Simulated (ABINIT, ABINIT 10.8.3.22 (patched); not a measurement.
**How the form of the self-energy moves the gap of CaO (Fm-3m)**

Wanted: the gap of CaO (Fm-3m) under several approximations, with cost.

Program: ABINIT 10.8.3.22 (patched build). Level of theory: PBE and many-body steps on it, plane waves. Results are calculated unless marked as measured.

### Step 1. The starting structure

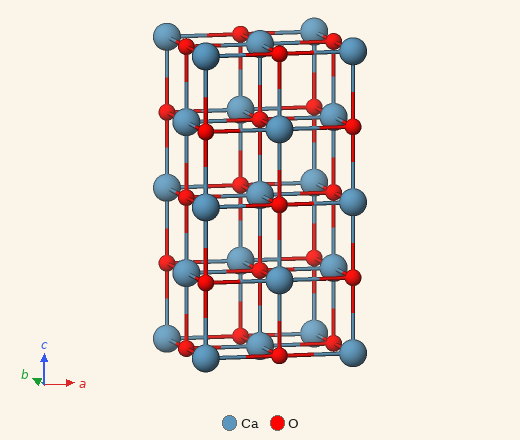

The cell as given, slightly off an axis (calcium blue, oxygen red). 1×1×2 cells are drawn. This picture shows the conventional cell, with its axes. Some periodic images of atoms are drawn too.

The cell and positions are those that the Materials Project relaxed with its own functionals (PBE, PBE+U or r2SCAN), kept fixed.

### Step 2. Empty states on the mesh, 4×4×4 mesh, 50 bands

This step: ABINIT 10.8.3.22 (patched build); DFT, PBE, plane waves, norm-conserving pseudopotentials.

The sums over transitions need many empty states on a uniform mesh; this step solves for them.

File run.abi:

```
acell 3*1.0 Angstrom
rprim 
  -0.000000000000 2.403555696000 2.403555696000
  2.403555696000 -0.000000000000 2.403555696000
  2.403555696000 2.403555696000 -0.000000000000
ntypat 2
znucl 20 8
natom 2
typat 1 2
xred 
  0.000000000000 0.000000000000 0.000000000000
  0.500000000000 0.500000000000 0.500000000000
pp_dirpath "pseudos"
pseudos "Ca.upf, O.upf"
ecut 36
ngkpt 4 4 4
nshiftk 1
shiftk 0 0 0
kptopt 1
chksymbreak 0
iscf -2
irdden 1
istwfk *1
nband 50
nbdbuf 4
tolwfr 1e-09
nstep 60
prtvol 0
indata_prefix "in"
outdata_prefix "out"
tmpdata_prefix "tmp"
```

On the command line:

```
$ abinit run.abi > log
```

Numbers of over 12 decimals in the logs are rounded to 6 here.

What it wrote:

```text
.Version 10.8.3.22 of ABINIT. v10.8.2 released Aug 2026.

 Symmetries : space group Fm -3 m (#225); Bravais cF (face-center cubic)
[... echo of the input left out ...]
== DATASET  1 ==================================================================
-   mpi_nproc: 1, omp_nthreads: -1 (-1 if OMP is not activated)

--- !DatasetInfo
iteration_state: {dtset: 1, }
dimensions: {natom: 2, nkpt: 8, mband: 50, nsppol: 1, nspinor: 1, nspden: 1, mpw: 1964, }
cutoff_energies: {ecut:  36.0, pawecutdg:  -1.0, }
[...]
1.95063    1.95063    1.95063    1.99996    2.30554    2.30554    2.30554    2.33112
   2.41726    2.41726    2.41726    2.42411    2.42411    2.42411    2.48729    2.48730
   2.48731    2.52135
 prteigrs : prtvol=0 or 1, do not print more k-points.

== END DATASET(S) ==============================================================
================================================================================

 -outvars: echo values of variables after computation  --------
            nband          50
             nkpt           8
          spgroup         225
 [... the other variables as echoed above ...]

 Calculation completed.
```

It took 16 s on 1 MPI rank of Arm Neoverse V1, shared host; peak memory 0.07 GiB.

Numbers from this step:

```yaml
gap: 3.662 eV
k_of_the_valence_top: 0, 0, 0
k_of_the_conduction_bottom: 0.5, 0.5, 0
least_direct_gap: 4.035 eV
k_points_computed: 8
lowest_point_of_the_top_converged_band_above_the_valence_top: 59.3537 eV
```

On this mesh the gap is 3.662 eV.

The density comes from a self-consistent run that is not shown.

### Step 3. Screening, 4×4×4 mesh, 46 bands, screening to 152.4 eV

The RPA dielectric matrix is built and inverted for each q.

This step: RPA screening on PBE, plane waves, norm-conserving pseudopotentials.

run.abi: that of step 2 with these lines changed.

```diff
@@ -20,10 +20,11 @@
 chksymbreak 0
-iscf -2
-irdden 1
 istwfk *1
-nband 50
-nbdbuf 4
-tolwfr 1e-09
-nstep 60
-prtvol 0
+occopt 1
+irdwfk 1
+optdriver 3
+nband 46
+ecuteps 5.6
+inclvkb 2
+awtr 1
+symchi 1
 indata_prefix "in"
```

On the command line:

```
$ abinit run.abi > log
```

What it wrote:

```text
.Version 10.8.3.22 of ABINIT. v10.8.2 released Aug 2026.

 Symmetries : space group Fm -3 m (#225); Bravais cF (face-center cubic)
[... echo of the input left out ...]
== DATASET  1 ==================================================================
-   mpi_nproc: 1, omp_nthreads: -1 (-1 if OMP is not activated)

--- !DatasetInfo
iteration_state: {dtset: 1, }
dimensions: {natom: 2, nkpt: 8, mband: 46, nsppol: 1, nspinor: 1, nspden: 1, mpw: 1964, }
cutoff_energies: {ecut:  36.0, pawecutdg:  -1.0, }
electrons: {nelect:   1.60000000E+01, charge:   0.00000000E+00, occopt:   1.00000000E+00, tsmear:   1.00000000E-02, }

 SCREENING: Calculation of the susceptibility and dielectric matrices

 Based on a program developped by R.W. Godby, V. Olevano, G. Onida, and L. Reining.
 Incorporated in ABINIT by V. Olevano, G.-M. Rignanese, and M. Torrent.
.Using double precision arithmetic ; gwpc =  8

[... cell and pseudopotentials left out ...]
--------------------------------------------------------------------------------

 ==== K-mesh for the wavefunctions ====
 Number of points in the irreducible wedge :     8
[... list of points left out ...]
 Together with 48 symmetry operations and time-reversal symmetry
 yields    64 points in the full Brillouin Zone.

 ==== Q-mesh for the screening function ====
 Number of points in the irreducible wedge :     8
[... list of points left out ...]
 Together with 48 symmetry operations and time-reversal symmetry
 yields    64 points in the full Brillouin Zone.

 setmesh: FFT mesh size selected  =    24x   24x   24
          total number of points  =        13824

 vcoul_init : cutoff-mode = AUXILIARY_FUNCTION
 q-points for optical limit:   1
     1)      0.000010    0.000020    0.000030

- screening: taking advantage of time-reversal symmetry
- Maximum band index for partially occupied states nbvw = 8
- Remaining bands to be divided among processors   nbcw = 38
- Number of bands treated by each node ~38

 Number of electrons calculated from density =   16.0000; Expected =   16.0000
 average of density, n =  0.085375
 r_s =    1.4088
 omega_plasma =   28.1852 [eV]

 calculating chi0 at frequencies [eV] :
  1    0.000000E+00    0.000000E+00
  2    0.000000E+00    2.818519E+01

--------------------------------------------------------------------------------
  q-point number  1        q = ( 0.000000, 0.000000, 0.000000) [r.l.u.]
--------------------------------------------------------------------------------
[... chi0 elements left out ...]
 For q-point:  0.000010 0.000020 0.000030
  dielectric constant =   3.6793
  dielectric constant without local fields =   4.0312

  Average fulfillment of the sum rule on Im[epsilon] for q-point    1 :     51.81  [%]
[... wings left out ...]
  q-point number  2        q = ( 0.250000, 0.000000, 0.000000) [r.l.u.]
--------------------------------------------------------------------------------
[... chi0 elements left out ...]
  Average fulfillment of the sum rule on Im[epsilon] for q-point    2 :     68.48  [%]

 [... 6 further q-points ...]
```

The job ended after 14 s (1 MPI rank; peak memory 0.15 GiB).

Numbers from this step:

- ε∞ with local fields, on this mesh, along the program's q direction: 3.679
- the same without local fields: 4.031
- plasma frequency: 28.19 eV
- plane waves in the screening matrix: 113

Local fields lower ε∞ by 9 %. On a Γ-centred mesh this coarse the value itself is usually too large, while a short band sum pulls it down.

### Step 4. G0W0, Godby-Needs plasmon pole

The self-energy is evaluated for the states that the input lists, and the levels follow from it, in one-shot runs by the linearised quasiparticle equation.

This step: G0W0 on PBE, plane waves, norm-conserving pseudopotentials.

run.abi: that of step 3 with these lines changed.

```diff
@@ -23,8 +23,17 @@
 irdwfk 1
-optdriver 3
+optdriver 4
 nband 46
+gwcalctyp 0
+ecutsigx 36
+symsigma 1
+nkptgw 2
+kptgw 
+  0.0000000000 0.0000000000 0.0000000000
+  0.5000000000 0.5000000000 0.0000000000
+bdgw 
+  6 12
+  7 10
 ecuteps 5.6
-inclvkb 2
-awtr 1
-symchi 1
+irdscr 1
+ppmodel 1
 indata_prefix "in"
```

On the command line:

```
$ abinit run.abi > log
```

What it wrote:

```text
.Version 10.8.3.22 of ABINIT. v10.8.2 released Aug 2026.

 Symmetries : space group Fm -3 m (#225); Bravais cF (face-center cubic)
[... echo of the input left out ...]
== DATASET  1 ==================================================================
-   mpi_nproc: 1, omp_nthreads: -1 (-1 if OMP is not activated)

--- !DatasetInfo
iteration_state: {dtset: 1, }
dimensions: {natom: 2, nkpt: 8, mband: 46, nsppol: 1, nspinor: 1, nspden: 1, mpw: 1964, }
cutoff_energies: {ecut:  36.0, pawecutdg:  -1.0, }
electrons: {nelect:   1.60000000E+01, charge:   0.00000000E+00, occopt:   1.00000000E+00, tsmear:   1.00000000E-02, }

 SIGMA: Calculation of the GW corrections

 Based on a program developped by R.W. Godby, V. Olevano, G. Onida, and L. Reining.
 Incorporated in ABINIT by V. Olevano, G.-M. Rignanese, and M. Torrent.
.Using double precision arithmetic ; gwpc =  8

[... cell and pseudopotentials left out ...]
--------------------------------------------------------------------------------

 ==== K-mesh for the wavefunctions ====
 Number of points in the irreducible wedge :     8
[... list of points left out ...]
 Together with 48 symmetry operations and time-reversal symmetry
 yields    64 points in the full Brillouin Zone.

 ==== Q-mesh for screening function ====
 Number of points in the irreducible wedge :     8
[... list of points left out ...]
 Together with 48 symmetry operations and time-reversal symmetry
 yields    64 points in the full Brillouin Zone.

 vcoul_init : cutoff-mode = AUXILIARY_FUNCTION
 q-points for optical limit:   1
     1)      0.000010    0.000020    0.000030
 setmesh: FFT mesh size selected  =    36x   36x   36
          total number of points  =        46656

 Number of electrons calculated from density =   16.0000; Expected =   16.0000
 average of density, n =  0.085375
 r_s =    1.4088
 omega_plasma =   28.1852 [eV]

 === KS Band Gaps ===
  >>>> For spin  1
   Minimum direct gap =   4.0354 [eV], located at k-point      :   0.5000  0.5000  0.0000
   Fundamental gap    =   3.6617 [eV], Top of valence bands at :   0.0000  0.0000  0.0000
                                       Bottom of conduction at :   0.5000  0.5000  0.0000
 SIGMA fundamental parameters:
 PLASMON POLE MODEL  1
 number of plane-waves for SigmaX                 1917
 number of plane-waves for SigmaC and W            113
 number of plane-waves for wavefunctions          1917
 number of bands                                    46
 number of independent spin polarizations            1
 number of spinorial components                      1
 number of k-points in IBZ                           8
 number of q-points in IBZ                           8
 number of symmetry operations                      48
 number of k-points in BZ                           64
 number of q-points in BZ                           64
 number of frequencies for dSigma/dE                 9
 frequency step for dSigma/dE [eV]                0.25
 number of omega for Sigma on real axis              0
 max omega for Sigma on real axis  [eV]           0.00
 zcut for avoiding poles [eV]                     0.10

 EPSILON^-1 parameters (SCR file):
 dimension of the eps^-1 matrix on file            113
 dimension of the eps^-1 matrix used               113
 number of plane-waves for wavefunctions          1917
 number of bands                                    46
 number of q-points in IBZ                           8
 number of frequencies                               2
 number of real frequencies                          1
 number of imag frequencies                          1

 matrix elements of self-energy operator (all in [eV])

 Perturbative Calculation

--- !SelfEnergy_ee
iteration_state: {dtset: 1, }
kpoint     : [   0.000,    0.000,    0.000, ]
spin       : 1
KS_gap     :    4.745
QP_gap     :    6.052
Delta_QP_KS:    1.308
data: !SigmaeeData |
     Band     E0 <VxcDFT>   SigX SigC(E0)      Z dSigC/dE  Sig(E)    E-E0       E
        6   5.095 -19.399 -24.614   4.505   0.790  -0.266 -19.960  -0.562   4.534
        7   5.095 -19.399 -24.614   4.505   0.790  -0.266 -19.960  -0.562   4.534
        8   5.095 -19.399 -24.614   4.505   0.790  -0.266 -19.960  -0.562   4.534
        9   9.840 -10.909  -6.359  -3.669   0.846  -0.181 -10.163   0.746  10.586
       10  11.332 -13.905  -6.986  -4.239   0.843  -0.187 -11.646   2.259  13.591
       11  11.332 -13.905  -6.986  -4.239   0.843  -0.187 -11.646   2.259  13.591
       12  11.332 -13.905  -6.986  -4.239   0.843  -0.187 -11.646   2.259  13.591

--- !SelfEnergy_ee
iteration_state: {dtset: 1, }
kpoint     : [   0.500,    0.500,    0.000, ]
spin       : 1
KS_gap     :    4.035
QP_gap     :    6.215
Delta_QP_KS:    2.180
data: !SigmaeeData |
     Band     E0 <VxcDFT>   SigX SigC(E0)      Z dSigC/dE  Sig(E)    E-E0       E
        7   4.721 -18.930 -24.281   4.482   0.791  -0.265 -19.617  -0.687   4.035
        8   4.721 -18.930 -24.281   4.482   0.791  -0.265 -19.617  -0.687   4.035
        9   8.757 -11.435  -5.853  -3.828   0.852  -0.174  -9.942   1.493  10.250
       10  13.145 -16.134  -8.827  -4.238   0.835  -0.198 -13.572   2.562  15.707

== END DATASET(S) ==============================================================
================================================================================

 -outvars: echo values of variables after computation  --------
           etotal      0.0000000000E+00
            nband          46
             nkpt           8
          spgroup         225
 [... the other variables as echoed above ...]

 Calculation completed.
```

Elapsed: 6.2 s, on 1 MPI rank; peak memory 0.16 GiB.

Numbers from this step:

```
G0W0 gap on the points computed              : 5.716 eV
starting gap on the mesh                     : 3.662 eV
k of the valence top                         : 0, 0, 0
k of the conduction bottom                   : 0.5, 0.5, 0
Z at the valence top                         : 0.79
Z at the conduction bottom                   : 0.852
least direct G0W0 gap on the computed points : 6.052 eV
```

The gap on the mesh goes from 3.66 eV to 5.72 eV, a correction of +2.05 eV.

### Step 5. G0W0, Hybertsen-Louie plasmon pole

run.abi: that of step 4 with these lines changed.

```diff
@@ -37,3 +37,3 @@
 irdscr 1
-ppmodel 1
+ppmodel 2
 indata_prefix "in"
```

On the command line:

```
$ abinit run.abi > log
```

What it wrote:

```text
.Version 10.8.3.22 of ABINIT. v10.8.2 released Aug 2026.

 Symmetries : space group Fm -3 m (#225); Bravais cF (face-center cubic)
[... echo of the input left out ...]
== DATASET  1 ==================================================================
-   mpi_nproc: 1, omp_nthreads: -1 (-1 if OMP is not activated)

--- !DatasetInfo
iteration_state: {dtset: 1, }
dimensions: {natom: 2, nkpt: 8, mband: 46, nsppol: 1, nspinor: 1, nspden: 1, mpw: 1964, }
cutoff_energies: {ecut:  36.0, pawecutdg:  -1.0, }
electrons: {nelect:   1.60000000E+01, charge:   0.00000000E+00, occopt:   1.00000000E+00, tsmear:   1.00000000E-02, }

 SIGMA: Calculation of the GW corrections

 Based on a program developped by R.W. Godby, V. Olevano, G. Onida, and L. Reining.
 Incorporated in ABINIT by V. Olevano, G.-M. Rignanese, and M. Torrent.
.Using double precision arithmetic ; gwpc =  8

[... cell and pseudopotentials left out ...]
--------------------------------------------------------------------------------

 ==== K-mesh for the wavefunctions ====
 Number of points in the irreducible wedge :     8
[... list of points left out ...]
 Together with 48 symmetry operations and time-reversal symmetry
 yields    64 points in the full Brillouin Zone.

 ==== Q-mesh for screening function ====
 Number of points in the irreducible wedge :     8
[... list of points left out ...]
 Together with 48 symmetry operations and time-reversal symmetry
 yields    64 points in the full Brillouin Zone.

 vcoul_init : cutoff-mode = AUXILIARY_FUNCTION
 q-points for optical limit:   1
     1)      0.000010    0.000020    0.000030
 setmesh: FFT mesh size selected  =    36x   36x   36
          total number of points  =        46656

 Number of electrons calculated from density =   16.0000; Expected =   16.0000
[...]
number of omega for Sigma on real axis              0
 max omega for Sigma on real axis  [eV]           0.00
 zcut for avoiding poles [eV]                     0.10

 EPSILON^-1 parameters (SCR file):
 dimension of the eps^-1 matrix on file            113
 dimension of the eps^-1 matrix used               113
 number of plane-waves for wavefunctions          1917
 number of bands                                    46
 number of q-points in IBZ                           8
 number of frequencies                               2
 number of real frequencies                          1
 number of imag frequencies                          1

 matrix elements of self-energy operator (all in [eV])

 Perturbative Calculation

--- !SelfEnergy_ee
iteration_state: {dtset: 1, }
kpoint     : [   0.000,    0.000,    0.000, ]
spin       : 1
KS_gap     :    4.745
QP_gap     :    6.079
Delta_QP_KS:    1.334
data: !SigmaeeData |
     Band     E0 <VxcDFT>   SigX SigC(E0)      Z dSigC/dE  Sig(E)    E-E0       E
        6   5.095 -19.399 -24.614   4.196   0.825  -0.212 -20.240  -0.841   4.254
        7   5.095 -19.399 -24.614   4.196   0.825  -0.212 -20.240  -0.841   4.254
        8   5.095 -19.399 -24.614   4.196   0.825  -0.212 -20.240  -0.841   4.254
[...]
--- !SelfEnergy_ee
iteration_state: {dtset: 1, }
kpoint     : [   0.500,    0.500,    0.000, ]
spin       : 1
KS_gap     :    4.035
QP_gap     :    6.271
Delta_QP_KS:    2.235
data: !SigmaeeData |
     Band     E0 <VxcDFT>   SigX SigC(E0)      Z dSigC/dE  Sig(E)    E-E0       E
[...]
9   8.757 -11.435  -5.853  -4.136   0.887  -0.127 -10.152   1.283  10.040
       10  13.145 -16.134  -8.827  -4.491   0.887  -0.128 -13.637   2.497  15.642

== END DATASET(S) ==============================================================
================================================================================

 -outvars: echo values of variables after computation  --------
           etotal      0.0000000000E+00
            nband          46
             nkpt           8
          spgroup         225
 [... the other variables as echoed above ...]

 Calculation completed.
```

It took 6 s on 1 MPI rank; peak memory 0.16 GiB.

This step gave:

```yaml
g0w0_gap_on_the_points_computed: 5.786 eV
starting_gap_on_the_mesh: 3.662 eV
k_of_the_valence_top: 0, 0, 0
k_of_the_conduction_bottom: 0.5, 0.5, 0
z_at_the_valence_top: 0.825
z_at_the_conduction_bottom: 0.887
least_direct_g0w0_gap_on_the_computed_points: 6.079 eV
```

Against G0W0 in ABINIT (4×4×4 mesh, 46 bands, screening to 152.4 eV, Godby-Needs plasmon pole), the gap moves by +0.070 eV.

### Step 6. G0W0, von der Linden-Horsch plasmon pole

run.abi: that of step 5 with these lines changed.

```diff
@@ -37,3 +37,3 @@
 irdscr 1
-ppmodel 2
+ppmodel 3
 indata_prefix "in"
```

On the command line:

```
$ abinit run.abi > log
```

What it wrote:

```text
.Version 10.8.3.22 of ABINIT. v10.8.2 released Aug 2026.

 Symmetries : space group Fm -3 m (#225); Bravais cF (face-center cubic)
[... echo of the input left out ...]
== DATASET  1 ==================================================================
-   mpi_nproc: 1, omp_nthreads: -1 (-1 if OMP is not activated)

--- !DatasetInfo
iteration_state: {dtset: 1, }
dimensions: {natom: 2, nkpt: 8, mband: 46, nsppol: 1, nspinor: 1, nspden: 1, mpw: 1964, }
cutoff_energies: {ecut:  36.0, pawecutdg:  -1.0, }
[...]
Band     E0 <VxcDFT>   SigX SigC(E0)      Z dSigC/dE  Sig(E)    E-E0       E
[...]
9   8.757 -11.435  -5.853  -4.162   0.903  -0.108 -10.153   1.282  10.039
       10  13.145 -16.134  -8.827  -4.366   0.891  -0.123 -13.515   2.619  15.764

== END DATASET(S) ==============================================================
================================================================================

 -outvars: echo values of variables after computation  --------
           etotal      0.0000000000E+00
            nband          46
             nkpt           8
          spgroup         225
 [... the other variables as echoed above ...]

 Calculation completed.
```

Wall time 4 s (1 MPI rank); peak memory 0.16 GiB.

This step gave:

```yaml
g0w0_gap_on_the_points_computed: 5.709 eV
starting_gap_on_the_mesh: 3.662 eV
k_of_the_valence_top: 0, 0, 0
k_of_the_conduction_bottom: 0.5, 0.5, 0
least_direct_g0w0_gap_on_the_computed_points: 5.996 eV
```

Against G0W0 in ABINIT (4×4×4 mesh, 46 bands, screening to 152.4 eV, Godby-Needs plasmon pole), the gap moves by −0.007 eV.

[end of part 1 of 3]

[Paths, hosts, dates, memory and timing lines, banners, echoed tables and standing remarks are left out of the program output.]

[Logs are printed without paths, hosts, clocks, repeated set-up lines and the standing remarks that a program may print on its own settings, such as how far it seeks lower states.]

[Runs of the session that timed out or met a known fault of the program may be left out.]

[Hosts, paths, dates, database ids (printed as entryN), source tags and the programs' standing remarks are cut or masked in the printed files.]

[G0W0 gaps are taken among the corrected bands and points alone; a level outside them can change the order at an edge.]

[Where the unnamed code stands beside ABINIT at settings called matched, ABINIT's density can come from a denser mesh and the files from another edition; pairs whose starting gaps differed by over 0.03 eV were left out, so agreement reads better than it is.]
